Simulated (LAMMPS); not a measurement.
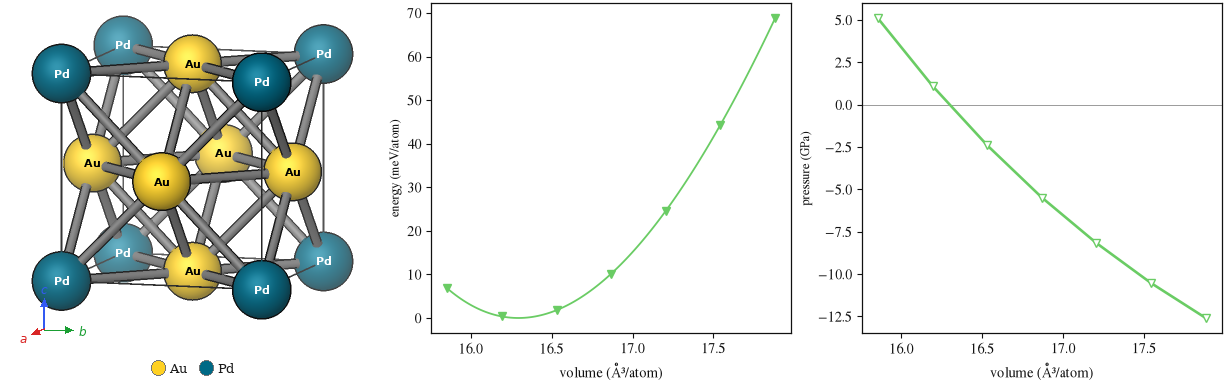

Figure. Energy and pressure against volume for PdAu₃, space group Pm-3m (No. 221). The conventional cell is drawn beside the plot.

A third-order Birch–Murnaghan fit gives V0 = 16.30 Å³/atom, B0 = 174 GPa and B′ = 5.3. The energy is 6.78 meV/atom at volume 15.86 Å³/atom and 68.74 meV/atom at 17.88 Å³/atom; the lowest computed point is at volume 16.19 Å³/atom (0.35 meV/atom), in a single well. The pressure falls from 5.09 GPa at volume 15.86 Å³/atom to −12.59 GPa at 17.88 Å³/atom, and changes sign near 16.30 Å³/atom.

Calculation (LAMMPS 22 Jul 2025 update 4): interatomic potential or force field; energies at scaled volumes of the given cell, shape and fractions fixed unless a setting frees them, counted from the fit's minimum, third-order Birch-Murnaghan fit. All runs: no spin-orbit coupling.

method MEAM; potentials library.meam.

Cell as given: a = 4.071 Å, b = 4.071 Å, c = 4.071 Å, α = 90.00°, β = 90.00°, γ = 90.00°; 4 atoms.

Limits of the calculation: cross terms by mixing rule.

Cost: the LAMMPS run behind this needed 0.13 s of wall time on one thread of Arm Neoverse N1. The command was `lmp -in in.lammps -log none -nocite`. The host was shared, so the time is rough.
